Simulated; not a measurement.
# CaS: the best doping with holes

Oldhamite (CaS) (space group Fm3̄m, No. 225), with a = 5.686 Å, at 300 K. The bands were computed in Quantum ESPRESSO with PBEsol on 16 × 16 × 16 k-points. Transport follows from them with one relaxation time τ for all states and with bands that stay as they are when carriers are added.

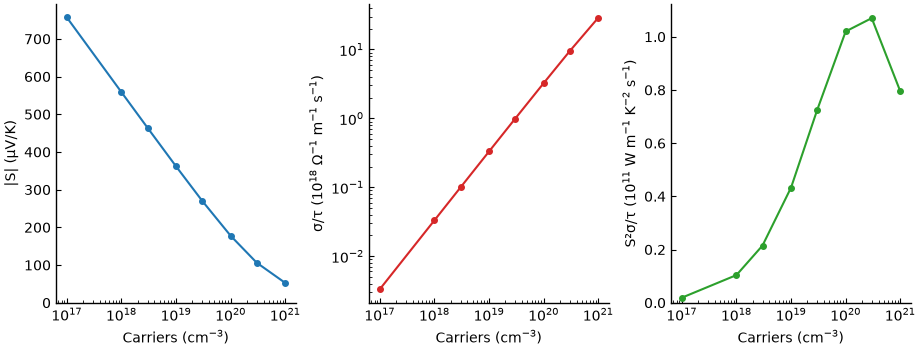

More holes conduct better but lower |S|; S²σ weighs the two. Of the dopings shown, 3 × 10²⁰ cm⁻³ gives the largest S²σ/τ, 1.07 × 10¹¹ W m⁻¹ K⁻² s⁻¹, with |S| = 106 µV/K. To turn this into a power factor one needs τ, which these bands don't give: with τ = 10 fs it would be 11 µW cm⁻¹ K⁻². Whether the crystal can be doped that far is another question.

Measured cost of this study's runs, whether or not they are used above (Quantum ESPRESSO's pw.x, PBEsol, CaS, 2 atoms, cutoff 72 Ry), all on 4 MPI ranks of Intel Xeon 6975P-C (Granite Rapids), shared host:

| run | k-mesh | dense mesh | wall time |
| --- | --- | --- | --- |
| SCF | 8×8×8 | – | 4.8 s |
| states at fixed density | 16×16×16 | 16×16×16 | 18 s |
| bands at fixed density | – | – | 12 s |

Each time is that of one step. Some steps read the files of earlier runs, which need not all be listed here.

[This study's Quantum ESPRESSO runs used version 7.5.]
